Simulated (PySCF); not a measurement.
# NH+ (SMILES [NH+]): UTPSS/def2-TZVPPD

Aim: the vertical doublet–quartet gap of NH+ at UTPSS/def2-TZVPPD, from 2 runs. The job is set up through a Python script.

The results are computed with PySCF 2.14.0.

10 further runs of the same task are left out: 1 that didn't finish, 9 set aside as unsound or not needed. Runs told in other sessions of the task aren't counted.

### Step 1. The structure to begin with

The species is NH+ (2 atoms), meant as a doublet with charge +1. SMILES: `[NH+]`. The coordinates come from a GFN2-xTB relaxation.

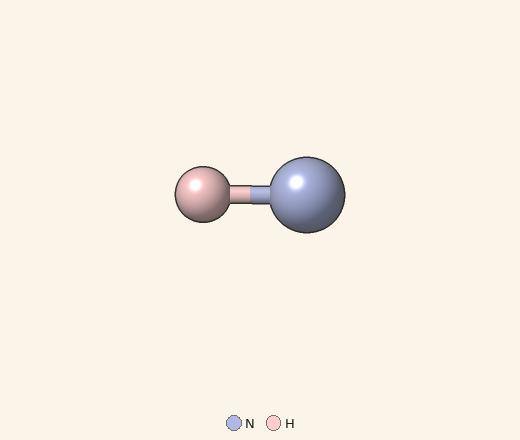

The structure, seen from a chosen angle (nitrogen light blue, hydrogen pink).

### Step 2. A single-point energy at UTPSS/def2-TZVPPD

File input.py:

```python
from pyscf import gto, dft

system = gto.M(
    atom='''
N      0.000000     0.000000     0.000000
H      0.000000     0.000000     1.092650
''',
    verbose=4,
    basis='def2-tzvppd',
    charge=1,
    max_memory=1860,
    spin=1,
)

mf = dft.UKS(system)
mf.xc = 'tpss'
mf.conv_tol = 1e-10
mf.grids.level = 5
mf.kernel()
if not mf.converged:
    mf = mf.newton().run(mf.mo_coeff, mf.mo_occ)

e_tot = mf.e_tot
print('E = %.10f Eh' % e_tot)
```

The run is started by

```console
$ OMP_NUM_THREADS=1 python input.py
```

Log:

```text
PySCF version 2.14.0

[INPUT] num. atoms = 2
[INPUT] num. electrons = 7
[INPUT] charge = 1
[INPUT] spin (= nelec alpha-beta = 2S) = 1
[INPUT] symmetry False subgroup None
[INPUT] Mole.unit = angstrom
[INPUT] Symbol           X                Y                Z      unit          X                Y                Z       unit  Magmom
[INPUT]  1 N      0.000000000000   0.000000000000   0.000000000000 AA    0.000000000000   0.000000000000   0.000000000000 Bohr   0.0
[INPUT]  2 H      0.000000000000   0.000000000000   1.092650000000 AA    0.000000000000   0.000000000000   2.064809250006 Bohr   0.0

nuclear repulsion = 3.39014366580332
number of shells = 20
number of NR pGTOs = 71
number of NR cGTOs = 54
basis = def2-tzvppd
ecp = {}

******** <class 'pyscf.dft.uks.UKS'> ********
method = UKS
initial guess = minao
damping factor = 0
level_shift factor = 0
DIIS = <class 'pyscf.scf.diis.CDIIS'>
diis_start_cycle = 1
diis_space = 8
diis_damp = 0
SCF conv_tol = 1e-10
SCF conv_tol_grad = None
SCF max_cycles = 50
direct_scf = True
direct_scf_tol = 1e-13
number electrons alpha = 4  beta = 3
XC library pyscf.dft.libxc version 7.0.0
    S. Lehtola, C. Steigemann, M. J.T. Oliveira, and M. A.L. Marques.,  SoftwareX 7, 1–5 (2018)
XC functionals = tpss
    J. Tao, J. P. Perdew, V. N. Staroverov, and G. E. Scuseria.,  Phys. Rev. Lett. 91, 146401 (2003)
    J. Tao, J. P. Perdew, V. N. Staroverov, and G. E. Scuseria.,  Phys. Rev. Lett. 91, 146401 (2003)
radial grids:
    Treutler-Ahlrichs [JCP 102, 346 (1995); DOI:10.1063/1.469408] (M4) radial grids

becke partition: Becke, JCP 88, 2547 (1988); DOI:10.1063/1.454033
pruning grids: <function nwchem_prune>
grids dens level: 5
symmetrized grids: False
atomic radii adjust function: <function treutler_atomic_radii_adjust>
small_rho_cutoff = 0
Set gradient conv threshold to 1e-05
tot grids = 65656
init E= -55.0946803796259

[... the frontier-level lines of each cycle are left out ...]



cycle= 1 E= -54.6666833729843  delta_E= 0.428  |g|= 0.392  |ddm|= 0.674
cycle= 2 E= -54.7089150864182  delta_E= -0.0422  |g|= 0.321  |ddm|= 0.506
cycle= 3 E= -54.7547727568775  delta_E= -0.0459  |g|= 0.0202  |ddm|= 0.207
cycle= 4 E= -54.7549636438532  delta_E= -0.000191  |g|= 0.00623  |ddm|= 0.0241
cycle= 5 E= -54.7549835253014  delta_E= -1.99e-05  |g|= 0.000941  |ddm|= 0.00631
cycle= 6 E= -54.7549840438466  delta_E= -5.19e-07  |g|= 9.63e-05  |ddm|= 0.000824
cycle= 7 E= -54.7549840532432  delta_E= -9.4e-09  |g|= 2.55e-05  |ddm|= 0.000126
cycle= 8 E= -54.7549840540758  delta_E= -8.33e-10  |g|= 3.45e-06  |ddm|= 4.32e-05
cycle= 9 E= -54.7549840541041  delta_E= -2.83e-11  |g|= 1.74e-06  |ddm|= 1.11e-05
Extra cycle  E= -54.7549840541188  delta_E= -1.47e-11  |g|= 1.73e-06  |ddm|= 8.25e-06
converged SCF energy = -54.7549840541188  <S^2> = 0.75302089  2S+1 = 2.0030186
E = -54.7549840541 Eh
```

Run time: 7.5 s. Hardware: 1 thread of Arm Neoverse V1, shared host; peak memory 0.3 GiB.

### Step 3. The quartet at the same level

File calc.py:

```python
from pyscf import gto, dft

mol = gto.Mole()
mol.atom = '''
N      0.000000     0.000000     0.000000
H      0.000000     0.000000     1.092650
'''
mol.basis = 'def2-tzvppd'
mol.max_memory = 1860
mol.charge = 1
mol.spin = 3
mol.verbose = 4
mol.build()

mf = dft.UKS(mol, xc='tpss')
mf.conv_tol = 1e-10
mf.grids.level = 5
mf.kernel()
if not mf.converged:
    mf = mf.newton().run(mf.mo_coeff, mf.mo_occ)

etot = mf.e_tot
print('E(%s) = %.9f' % ('TPSS', etot))
```

The run is started by

```console
$ OMP_NUM_THREADS=1 python calc.py
```

Log:

```text
PySCF version 2.14.0

[INPUT] num. atoms = 2
[INPUT] num. electrons = 7
[INPUT] charge = 1
[INPUT] spin (= nelec alpha-beta = 2S) = 3
[INPUT] symmetry False subgroup None
[INPUT] Mole.unit = angstrom
[INPUT] Symbol           X                Y                Z      unit          X                Y                Z       unit  Magmom
[INPUT]  1 N      0.000000000000   0.000000000000   0.000000000000 AA    0.000000000000   0.000000000000   0.000000000000 Bohr   0.0
[INPUT]  2 H      0.000000000000   0.000000000000   1.092650000000 AA    0.000000000000   0.000000000000   2.064809250006 Bohr   0.0

nuclear repulsion = 3.39014366580332
number of shells = 20
number of NR pGTOs = 71
number of NR cGTOs = 54
basis = def2-tzvppd
ecp = {}

******** <class 'pyscf.dft.uks.UKS'> ********
method = UKS
initial guess = minao
damping factor = 0
level_shift factor = 0
DIIS = <class 'pyscf.scf.diis.CDIIS'>
diis_start_cycle = 1
diis_space = 8
diis_damp = 0
SCF conv_tol = 1e-10
SCF conv_tol_grad = None
SCF max_cycles = 50
direct_scf = True
direct_scf_tol = 1e-13
number electrons alpha = 5  beta = 2
XC library pyscf.dft.libxc version 7.0.0
    S. Lehtola, C. Steigemann, M. J.T. Oliveira, and M. A.L. Marques.,  SoftwareX 7, 1–5 (2018)
XC functionals = tpss
    J. Tao, J. P. Perdew, V. N. Staroverov, and G. E. Scuseria.,  Phys. Rev. Lett. 91, 146401 (2003)
    J. Tao, J. P. Perdew, V. N. Staroverov, and G. E. Scuseria.,  Phys. Rev. Lett. 91, 146401 (2003)
radial grids:
    Treutler-Ahlrichs [JCP 102, 346 (1995); DOI:10.1063/1.469408] (M4) radial grids

becke partition: Becke, JCP 88, 2547 (1988); DOI:10.1063/1.454033
pruning grids: <function nwchem_prune>
grids dens level: 5
symmetrized grids: False
atomic radii adjust function: <function treutler_atomic_radii_adjust>
small_rho_cutoff = 0
Set gradient conv threshold to 1e-05
tot grids = 65656
init E= -55.0946803796259
[... the frontier-level lines of each cycle are left out ...]


cycle= 1 E= -54.6582598269497  delta_E= 0.436  |g|= 0.376  |ddm|= 0.691
cycle= 2 E= -54.7211267181754  delta_E= -0.0629  |g|= 0.274  |ddm|= 0.462
cycle= 3 E= -54.7527761204168  delta_E= -0.0316  |g|= 0.0294  |ddm|= 0.172
cycle= 4 E= -54.7531227249307  delta_E= -0.000347  |g|= 0.0111  |ddm|= 0.0292
cycle= 5 E= -54.7532107812178  delta_E= -8.81e-05  |g|= 0.00356  |ddm|= 0.00968
cycle= 6 E= -54.7532174288331  delta_E= -6.65e-06  |g|= 0.00041  |ddm|= 0.0031
cycle= 7 E= -54.7532175547512  delta_E= -1.26e-07  |g|= 0.000102  |ddm|= 0.000487
cycle= 8 E= -54.7532175603095  delta_E= -5.56e-09  |g|= 7.72e-06  |ddm|= 8.77e-05
cycle= 9 E= -54.7532175603363  delta_E= -2.67e-11  |g|= 1.33e-06  |ddm|= 6.63e-06
Extra cycle  E= -54.7532175603369  delta_E= -5.83e-13  |g|= 8.52e-07  |ddm|= 1.45e-06
converged SCF energy = -54.7532175603369  <S^2> = 3.7518209  2S+1 = 4.0009103
E(TPSS) = -54.753217560
```

Wall time 7.5 s (1 thread of Arm Neoverse V1, shared host); peak memory 0.3 GiB.

### Step 4. Summary of results

Level: UTPSS/def2-TZVPPD.

| quantity | value |
| --- | --- |
| doublet: total energy | -54.75498 Eh |
| doublet: HOMO energy (highest over α and β) | -20.64 eV |
| doublet: LUMO energy (lowest over α and β) | -19.19 eV |
| doublet: ⟨S²⟩ | 0.753 |
| quartet: total energy | -54.75322 Eh |
| quartet: HOMO energy (highest over α and β) | -20.37 eV |
| quartet: LUMO energy (lowest over α and β) | -18.31 eV |
| quartet: ⟨S²⟩ | 3.752 |
| vertical energy of the quartet above the doublet | 0.048 eV |

What this shows: At this shape the quartet lies 0.05 eV (1.1 kcal/mol) above the doublet.
